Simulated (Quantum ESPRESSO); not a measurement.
Two runs for the O K edge of atom 3 in NiO (Fm-3m). Run A: Quantum ESPRESSO XSpectra, PBE + U (Ni 7 eV), full core hole (charged cell), 16-atom cell with 5.9 Å between holes, 6×6×6 k points, dipole transitions, Lorentzian half width 0.4 eV. Run B differs in one choice.

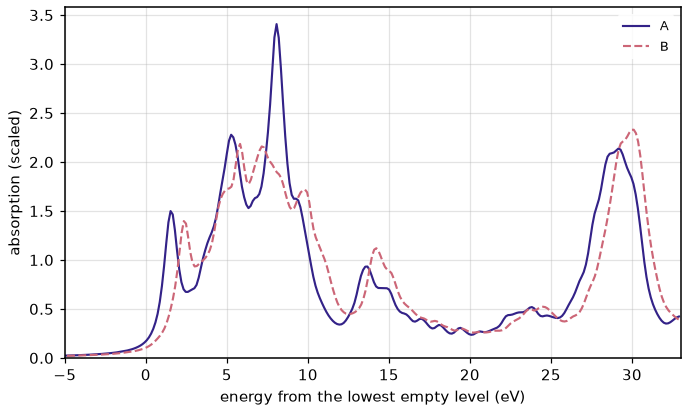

Energy from the lowest empty level; intensity scaled to a mean of 1 over the first 20 eV.

Question: What was changed?
a) the broadening
b) the volume of the cell
c) the radius of the reconstruction
d) the size of the supercell

(d): run B changes the supercell atoms from 16 to 4, and the k mesh follows the cell. Against the first run the r.m.s. difference is 32 %. Another feature, at 5.8 eV (2.18), becomes the highest below 16 eV; the one at 8.1 eV (3.41) is now at 7.2 eV (2.16). Other settings could leave a like mark; this is the one that was changed.

Measured cost of this study's runs, whether or not they are used above (NiO, cutoff 50 Ry), all on 8 MPI ranks of Arm Neoverse N1, shared host:

| program | run | level | atoms | k-mesh | core hole | wall time |
| --- | --- | --- | --- | --- | --- | --- |
| Quantum ESPRESSO's pw.x | SCF | PBE+U, spin-polarised | 4 | 10×10×10 | – | 3.1 min |
| Quantum ESPRESSO's pw.x | SCF | PBE+U, spin-polarised | 16 | 4×4×4 | FCH | 7.4 min |
| Quantum ESPRESSO's xspectra.x | absorption spectrum | PBE+U | 16 | 6×6×6 | FCH | 10 min |
| Quantum ESPRESSO's pw.x | SCF (altered settings) | PBE+U, spin-polarised | 4 | 7×7×7 | FCH | 32 s |
| Quantum ESPRESSO's xspectra.x | absorption spectrum (altered settings) | PBE+U | 4 | 9×9×9 | FCH | 1.9 min |

Each time is that of one step. Some steps read the files of earlier runs, which need not all be listed here.

[Hosts, paths, dates, database ids (printed as entryN), source tags and the programs' standing remarks are cut or masked in the printed files.]

[Lists of maxima count a maximum above −3 eV only where it reaches 4 % of the highest in the window and stands out from its surroundings by 2 % of it (1.5 % where it reaches 55 %); shoulders and weaker maxima are passed over, and of the rest the first, up to two pre-edge ones and the few strongest are named.]

[This study's Quantum ESPRESSO runs used version 7.5.]
